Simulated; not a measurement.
Geometry relaxation of C$_{3}$H$_{9}$B (part 1 of 2)

System: C$_{3}$H$_{9}$B.
Method: RKS PBE0-D4/def2-TZVP.

Figures and captions count atoms from 1; the log counts them from 0 in places.

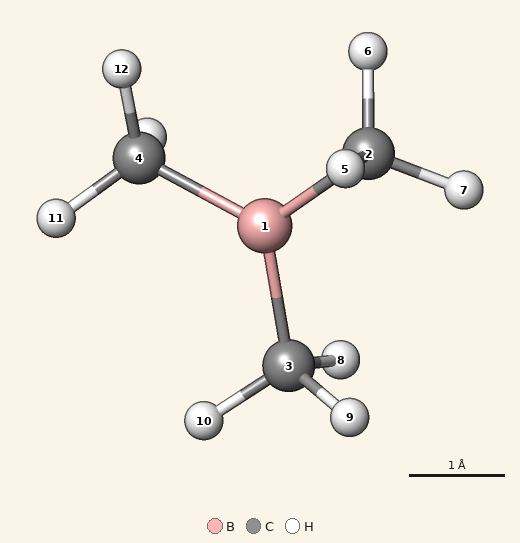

**Figure 1.** The input geometry (ball-and-stick view, seen at a tilt; atoms are numbered from 1 in the order of the input).

**Input**
```yaml
crystal:
  periodic: [false, false, false]
  atoms:
    - {symbol: B, position_ang: [-1.473031, -0.861990, 0.328133]}
    - {symbol: C, position_ang: [-0.288436, -1.767401, -0.168402]}
    - {symbol: C, position_ang: [-2.557480, -0.386361, -0.697114]}
    - {symbol: C, position_ang: [-1.558508, -0.426037, 1.831818]}
    - {symbol: H, position_ang: [-0.623900, -2.806050, -0.025772]}
    - {symbol: H, position_ang: [0.629033, -1.670003, 0.418780]}
    - {symbol: H, position_ang: [-0.060517, -1.666787, -1.232903]}
    - {symbol: H, position_ang: [-2.147607, 0.529789, -1.147167]}
    - {symbol: H, position_ang: [-2.717285, -1.084365, -1.523922]}
    - {symbol: H, position_ang: [-3.520697, -0.118237, -0.257419]}
    - {symbol: H, position_ang: [-2.576720, -0.449427, 2.230319]}
    - {symbol: H, position_ang: [-0.894532, -0.969798, 2.508428]}
    - {symbol: H, position_ang: [-1.254919, 0.630430, 1.854585]}
basis:
  gaussian: {orbitals: def2-TZVP}
hamiltonian: {xc: pbe0, dispersion: d4}
relax: {f_tol: 0.005, max_steps: 200}
```

Run on 4 CPU threads and a GPU, shared host.

Launched with:
```bash
dft run in.yaml --threads 4 --pin off --events-out ev --progress --plain --max-ram 66560MiB --backend cuda --devices 0, --max-vram 37GiB
```

**Log**
```
Functional definition: PBE0
  name "PBE0"
  cite "Adamo & Barone, J. Chem. Phys. 110, 6158 (1999) doi:10.1063/1.478522"
  cite "Perdew, Burke & Ernzerhof, Phys. Rev. Lett. 77, 3865 (1996) doi:10.1103/PhysRevLett.77.3865"
  parent pbe
  parameter a = 0.25
  parameter kappa = 0.804
  parameter beta = 0.06672455060314922
  exchange = (1 - a)*pbe_x(kappa = kappa, mu = beta*pi^2/3) + a*exact_x
  correlation = pbe_c(beta = beta)
1105 factors; their error is unknown
mean field evaluation 1: about -3918.3216 eV, gradient 7.5e1 eV
mean field evaluation 2: about -3915.4462 eV, gradient 7.7e1 eV
mean field evaluation 4: about -3931.0475 eV, gradient 2.6e0 eV
mean field evaluation 8: about -3931.0665 eV, gradient 1.5e-2 eV
mean field evaluation 16: about -3931.0492 eV, gradient 3.2e-5 eV
mean field -3931.04916239 eV, -144.4633921569 hartree, gradient 3.2e-5 eV, S^2 0.000000; 0 other end points of the search recorded, 0 dependent functions left out
the calculation of the forces begins
reference -3931.04919451 eV, -144.4633933373 hartree; 16, 16 occupied and 162, 162 virtual orbitals, 1105 factors
relax step   1: F+E_penalty+E_count = -3931.21752779 eV  Δ(F+E_penalty+E_count) = +0.000e0 eV  max|allowed force component| = 2.758e-1 eV/Å  Δτ_max = 0.0000 Å  (26 SCF iters, accepted)
these checks for a lower state are left out or cut short: starts, cluster_reference, orbital_swaps, neighbouring_geometries, increment
1105 factors; their error is unknown
mean field -3931.05067219 eV, -144.4634476413 hartree, gradient 1.0e-5 eV, S^2 0.000000; 0 other end points of the search recorded, 0 dependent functions left out
[... from here on the field's lines of each further geometry are left out, up to the last ...]
relax step   2: F+E_penalty+E_count = -3931.21899107 eV  Δ(F+E_penalty+E_count) = -1.463e-3 eV  max|allowed force component| = 1.470e-1 eV/Å  Δτ_max = 0.0268 Å  (28 SCF iters, accepted)
relax step   3: F+E_penalty+E_count = -3931.22034912 eV  Δ(F+E_penalty+E_count) = -1.358e-3 eV  max|allowed force component| = 3.364e-2 eV/Å  Δτ_max = 0.0132 Å  (28 SCF iters, accepted)
relax step   4: F+E_penalty+E_count = -3931.22102995 eV  Δ(F+E_penalty+E_count) = -6.808e-4 eV  max|allowed force component| = 9.677e-3 eV/Å  Δτ_max = 0.0299 Å  (28 SCF iters, accepted)
relax step   5: F+E_penalty+E_count = -3931.22136185 eV  Δ(F+E_penalty+E_count) = -3.319e-4 eV  max|allowed force component| = 2.118e-2 eV/Å  Δτ_max = 0.0384 Å  (28 SCF iters, accepted)
relax step   6: F+E_penalty+E_count = -3931.22147069 eV  Δ(F+E_penalty+E_count) = -1.088e-4 eV  max|allowed force component| = 1.584e-2 eV/Å  Δτ_max = 0.0132 Å  (27 SCF iters, accepted)
relax step   7: F+E_penalty+E_count = -3931.22155591 eV  Δ(F+E_penalty+E_count) = -8.522e-5 eV  max|allowed force component| = 1.035e-2 eV/Å  Δτ_max = 0.0202 Å  (27 SCF iters, accepted)
relax step   8: F+E_penalty+E_count = -3931.22156906 eV  Δ(F+E_penalty+E_count) = -1.315e-5 eV  max|allowed force component| = 5.975e-3 eV/Å  Δτ_max = 0.0080 Å  (28 SCF iters, accepted)
relax step   9: F+E_penalty+E_count = -3931.22157594 eV  Δ(F+E_penalty+E_count) = -6.880e-6 eV  max|allowed force component| = 5.585e-3 eV/Å  Δτ_max = 0.0087 Å  (29 SCF iters, accepted)
relax step  10: F+E_penalty+E_count = -3931.22156226 eV  Δ(F+E_penalty+E_count) = +1.368e-5 eV  max|allowed force component| = 2.403e-2 eV/Å  Δτ_max = 0.0140 Å  (28 SCF iters, rejected (line search))
relax step  11: F+E_penalty+E_count = -3931.22158477 eV  Δ(F+E_penalty+E_count) = -8.825e-6 eV  max|allowed force component| = 2.672e-3 eV/Å  Δτ_max = 0.0069 Å  (28 SCF iters, accepted)
relax step  12: F+E_penalty+E_count = -3931.22159283 eV  Δ(F+E_penalty+E_count) = -8.060e-6 eV  max|allowed force component| = 4.066e-3 eV/Å  Δτ_max = 0.0105 Å  (28 SCF iters, accepted)
relax step  13: F+E_penalty+E_count = -3931.22160083 eV  Δ(F+E_penalty+E_count) = -8.007e-6 eV  max|allowed force component| = 5.638e-3 eV/Å  Δτ_max = 0.0118 Å  (28 SCF iters, accepted)
relax step  14: F+E_penalty+E_count = -3931.22161026 eV  Δ(F+E_penalty+E_count) = -9.423e-6 eV  max|allowed force component| = 7.009e-3 eV/Å  Δτ_max = 0.0109 Å  (28 SCF iters, accepted)
relax step  15: F+E_penalty+E_count = -3931.22162390 eV  Δ(F+E_penalty+E_count) = -1.364e-5 eV  max|allowed force component| = 1.239e-2 eV/Å  Δτ_max = 0.0133 Å  (27 SCF iters, accepted)
relax step  16: F+E_penalty+E_count = -3931.22163818 eV  Δ(F+E_penalty+E_count) = -1.428e-5 eV  max|allowed force component| = 1.618e-2 eV/Å  Δτ_max = 0.0121 Å  (28 SCF iters, accepted)
relax step  17: F+E_penalty+E_count = -3931.22161585 eV  Δ(F+E_penalty+E_count) = +2.234e-5 eV  max|allowed force component| = 2.861e-2 eV/Å  Δτ_max = 0.0124 Å  (28 SCF iters, rejected (line search))
relax step  18: F+E_penalty+E_count = -3931.22165712 eV  Δ(F+E_penalty+E_count) = -1.894e-5 eV  max|allowed force component| = 6.323e-3 eV/Å  Δτ_max = 0.0061 Å  (28 SCF iters, accepted)
relax step  19: F+E_penalty+E_count = -3931.22167219 eV  Δ(F+E_penalty+E_count) = -1.507e-5 eV  max|allowed force component| = 4.383e-3 eV/Å  Δτ_max = 0.0165 Å  (27 SCF iters, accepted)
the calculation of the forces begins
reference -3931.05345589 eV, -144.4635499401 hartree; 16, 16 occupied and 162, 162 virtual orbitals, 1105 factors
relax step  20: F+E_penalty+E_count = -3931.22167990 eV  Δ(F+E_penalty+E_count) = -7.712e-6 eV  max|allowed force component| = 4.926e-3 eV/Å  Δτ_max = 0.0171 Å  (27 SCF iters, accepted)
1105 factors; their error is unknown
mean field evaluation 160: about -3930.9799 eV, gradient 5.6e0 eV
```

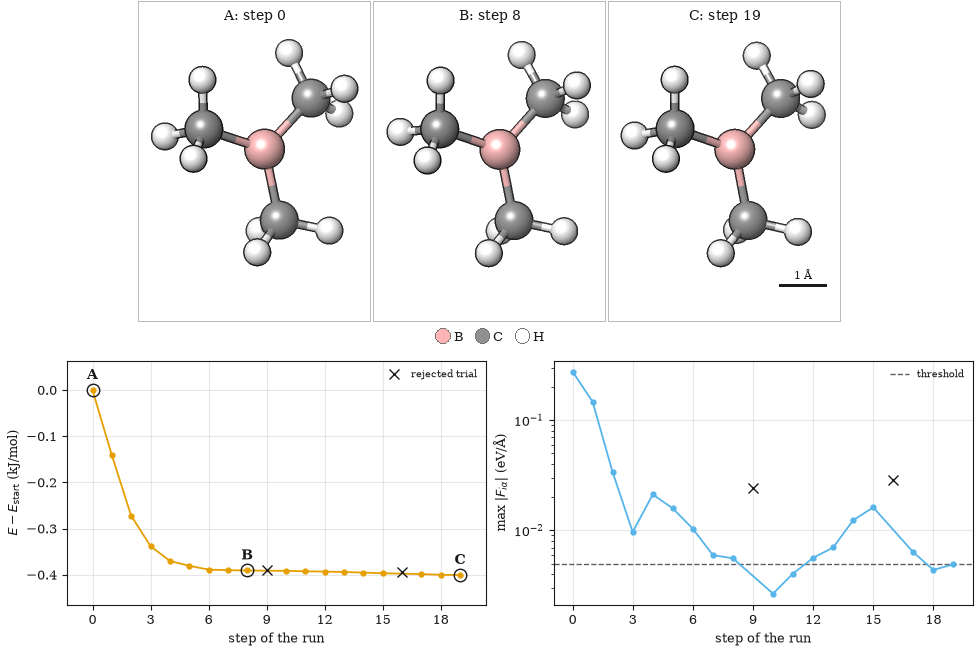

**Figure 2.** Frames of the relaxation (ball-and-stick view, seen at a tilt) above the curves, on which the letters mark them (the first geometry is step 0 here and step 1 in the log).

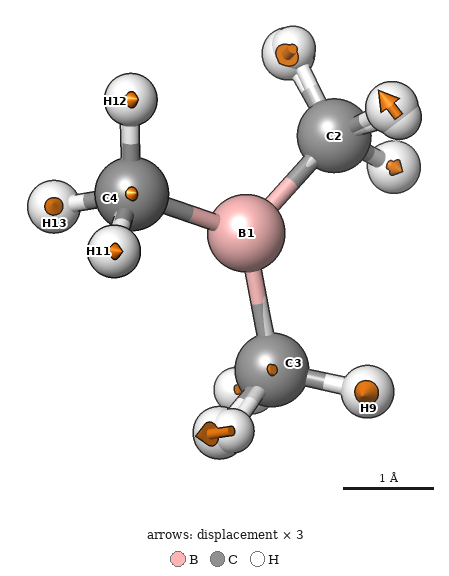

**Figure 3.** Start (faint) and end (solid) with the displacements as orange arrows, magnified 3 times (ball-and-stick view, seen at a tilt). The two geometries are laid on each other by the best rigid fit. The energy falls by 0.40 kJ/mol in 19 geometry steps. Largest force component: 0.28 eV/Å at the start, 0.0049 eV/Å at the end. The line search rejected the trial steps at points 9, 16 (counted from 0) and went back. The atom that moves furthest after the best rigid fit is H10 (0.19 Å). By element the largest moves are H 0.19 Å, C 0.05 Å. B stays in place. Among the angles that change: B1–C3–H8 105.2° → 107.4°. (Atoms are counted from 1 in the order of the input.)

```
mean field -3931.05342358 eV, -144.4635487527 hartree, gradient 1.1e-5 eV, S^2 0.000000; 1 other end points of the search recorded, 0 dependent functions left out
the calculation of the forces begins
reference -3931.05345589 eV, -144.4635499401 hartree; 16, 16 occupied and 162, 162 virtual orbitals, 1105 factors
Total energy: -3931.22171222 eV, -144.4697332461 hartree
Atom 0 at    -1.476618    -0.862964     0.325445 Å, force     0.001826     0.000244     0.000173 eV/Å
Atom 1 at    -0.282546    -1.746121    -0.177781 Å, force     0.001498    -0.001713     0.000943 eV/Å
Atom 2 at    -2.548703    -0.351787    -0.699903 Å, force    -0.000039     0.001935     0.000205 eV/Å
Atom 3 at    -1.577868    -0.469258     1.840191 Å, force    -0.001644     0.004021     0.001114 eV/Å
Atom 4 at    -0.540749    -2.786557     0.072216 Å, force     0.000588     0.002426    -0.001258 eV/Å
Atom 5 at     0.654489    -1.546408     0.350430 Å, force    -0.002481    -0.000593    -0.001675 eV/Å
Atom 6 at    -0.106467    -1.715703    -1.255566 Å, force    -0.000297    -0.000260     0.001891 eV/Å
Atom 7 at    -2.080511     0.445760    -1.294732 Å, force    -0.001042    -0.001474     0.000261 eV/Å
Atom 8 at    -2.821769    -1.122692    -1.428109 Å, force    -0.000136     0.000186     0.000454 eV/Å
Atom 9 at    -3.458215     0.061195    -0.258667 Å, force     0.000928    -0.000722    -0.000895 eV/Å
Atom 10 at    -2.602282    -0.510090     2.222471 Å, force     0.003707     0.000000    -0.000675 eV/Å
Atom 11 at    -0.919702    -1.030083     2.507678 Å, force    -0.001412     0.000876    -0.000785 eV/Å
Atom 12 at    -1.283658     0.588471     1.915691 Å, force    -0.001496    -0.004926     0.000249 eV/Å
Dipole moment:     0.005975     0.007341    -0.004857 e Å
```

**Trajectory as extended XYZ (Å, eV, eV/Å), 20 frames, from step=1 to step=20**
```
13
Properties=species:S:1:pos:R:3:forces:R:3 step=1 energy=-3931.21753
B    -1.4730   -0.8620    0.3281    0.0464  -0.2758   0.0308
C    -0.2884   -1.7674   -0.1684   -0.0187   0.0905   0.0185
C    -2.5575   -0.3864   -0.6971   -0.0073   0.0258   0.0365
C    -1.5585   -0.4260    1.8318   -0.0065  -0.0159  -0.0434
H    -0.6239   -2.8060   -0.0258   -0.0262  -0.0034   0.0049
H     0.6290   -1.6700    0.4188   -0.0079   0.0163  -0.0289
H    -0.0605   -1.6668   -1.2329    0.0190  -0.0071   0.0131
H    -2.1476    0.5298   -1.1472   -0.0410   0.0253  -0.0713
H    -2.7173   -1.0844   -1.5239    0.0263   0.0282   0.0014
H    -3.5207   -0.1182   -0.2574    0.0031   0.0191  -0.0054
H    -2.5767   -0.4494    2.2303   -0.0031   0.0272  -0.0082
H    -0.8945   -0.9698    2.5084    0.0035   0.0354  -0.0276
H    -1.2549    0.6304    1.8546    0.0122   0.0345   0.0795
13
Properties=species:S:1:pos:R:3:forces:R:3 step=2 energy=-3931.21899
B    -1.4846   -0.8857    0.3326    0.1470   0.1171  -0.0430
C    -0.2873   -1.7679   -0.1689   -0.0623  -0.0143   0.0258
C    -2.5584   -0.3863   -0.6955   -0.0366  -0.0322   0.0201
C    -1.5615   -0.4291    1.8313   -0.0391  -0.0604   0.0013
H    -0.6076   -2.8112   -0.0222    0.0164  -0.0179  -0.0015
H     0.6314   -1.6528    0.4126   -0.0172   0.0063  -0.0030
H    -0.0638   -1.6666   -1.2340   -0.0057   0.0004   0.0078
H    -2.1431    0.5257   -1.1508    0.0002  -0.0094  -0.0067
H    -2.7230   -1.0798   -1.5244   -0.0065   0.0024  -0.0140
H    -3.5199   -0.1068   -0.2590   -0.0044   0.0014  -0.0049
H    -2.5793   -0.4366    2.2316   -0.0005   0.0079   0.0090
H    -0.9017   -0.9739    2.5100    0.0013   0.0057   0.0079
H    -1.2457    0.6247    1.8560    0.0073  -0.0069   0.0012
13
Properties=species:S:1:pos:R:3:forces:R:3 step=3 energy=-3931.22035
B    -1.4773   -0.8751    0.3297    0.0336  -0.0025  -0.0080
C    -0.2869   -1.7665   -0.1689   -0.0226   0.0095   0.0053
C    -2.5584   -0.3856   -0.6964   -0.0032   0.0044   0.0160
C    -1.5609   -0.4296    1.8315   -0.0155  -0.0192  -0.0105
H    -0.6099   -2.8084   -0.0173    0.0042  -0.0011   0.0041
H     0.6327   -1.6517    0.4109   -0.0038   0.0022  -0.0027
H    -0.0643   -1.6704   -1.2346    0.0016  -0.0020   0.0036
H    -2.1486    0.5257   -1.1578   -0.0074  -0.0009  -0.0150
H    -2.7236   -1.0831   -1.5221    0.0011  -0.0013  -0.0054
H    -3.5194   -0.1079   -0.2577    0.0008   0.0011  -0.0005
H    -2.5805   -0.4363    2.2275    0.0008   0.0049  -0.0008
H    -0.9056   -0.9801    2.5101    0.0032   0.0035   0.0014
H    -1.2419    0.6229    1.8645    0.0073   0.0014   0.0126
13
Properties=species:S:1:pos:R:3:forces:R:3 step=4 energy=-3931.22103
B    -1.4769   -0.8707    0.3275   -0.0032   0.0011  -0.0030
C    -0.2852   -1.7590   -0.1702    0.0069  -0.0030   0.0065
C    -2.5594   -0.3811   -0.6978   -0.0024  -0.0082  -0.0010
C    -1.5642   -0.4378    1.8326    0.0051   0.0027  -0.0097
H    -0.5961   -2.8014    0.0017   -0.0012   0.0008   0.0025
H     0.6368   -1.6278    0.4024    0.0000   0.0025  -0.0023
H    -0.0684   -1.6777   -1.2381   -0.0031   0.0031  -0.0023
H    -2.1479    0.5163   -1.1837    0.0002  -0.0011  -0.0017
H    -2.7370   -1.0934   -1.5089   -0.0004   0.0029   0.0025
H    -3.5151   -0.0896   -0.2566    0.0022   0.0038  -0.0008
H    -2.5857   -0.4269    2.2225   -0.0042  -0.0008   0.0032
H    -0.9222   -1.0050    2.5104   -0.0025  -0.0031   0.0008
H    -1.2232    0.6077    1.8776    0.0025  -0.0008   0.0052
13
Properties=species:S:1:pos:R:3:forces:R:3 step=5 energy=-3931.22136
B    -1.4782   -0.8673    0.3257   -0.0177   0.0076   0.0016
C    -0.2825   -1.7498   -0.1715    0.0197  -0.0209   0.0018
C    -2.5609   -0.3775   -0.6995   -0.0043  -0.0033  -0.0184
C    -1.5687   -0.4472    1.8342    0.0108   0.0212   0.0075
H    -0.5769   -2.7931    0.0247    0.0046   0.0162  -0.0037
H     0.6436   -1.5961    0.3899   -0.0098  -0.0002  -0.0073
H    -0.0764   -1.6843   -1.2427   -0.0027   0.0017   0.0039
H    -2.1416    0.5008   -1.2138   -0.0005  -0.0165   0.0129
H    -2.7566   -1.1068   -1.4923    0.0011   0.0145   0.0169
H    -3.5087   -0.0627   -0.2565    0.0096  -0.0013  -0.0068
H    -2.5925   -0.4152    2.2172    0.0061  -0.0021   0.0015
H    -0.9445   -1.0362    2.5109   -0.0102   0.0041  -0.0087
H    -1.2006    0.5892    1.8931   -0.0067  -0.0210  -0.0013
13
Properties=species:S:1:pos:R:3:forces:R:3 step=6 energy=-3931.22147
B    -1.4795   -0.8672    0.3258   -0.0138   0.0062   0.0024
C    -0.2817   -1.7470   -0.1721    0.0118  -0.0158   0.0005
C    -2.5615   -0.3774   -0.6998   -0.0035   0.0040  -0.0139
C    -1.5705   -0.4497    1.8350    0.0070   0.0130   0.0084
H    -0.5701   -2.7908    0.0293    0.0044   0.0128  -0.0031
H     0.6452   -1.5864    0.3857   -0.0062  -0.0006  -0.0042
H    -0.0792   -1.6841   -1.2441   -0.0017   0.0012   0.0036
H    -2.1361    0.4928   -1.2227   -0.0015  -0.0147   0.0095
H    -2.7646   -1.1117   -1.4859    0.0017   0.0100   0.0120
H    -3.5057   -0.0517   -0.2575    0.0073  -0.0025  -0.0051
H    -2.5945   -0.4121    2.2170    0.0063  -0.0014  -0.0010
H    -0.9514   -1.0447    2.5110   -0.0065   0.0036  -0.0061
H    -1.1950    0.5837    1.8975   -0.0052  -0.0156  -0.0030
```

Time and hardware: the PBE0-D4/def2-TZVP relaxation behind this (13 atoms in its input) needed 33 s of wall time on one NVIDIA H100 GPU, with 4 threads of AMD EPYC 7R13. The machine and GPU were shared, so the time is rough. The program was a development build.
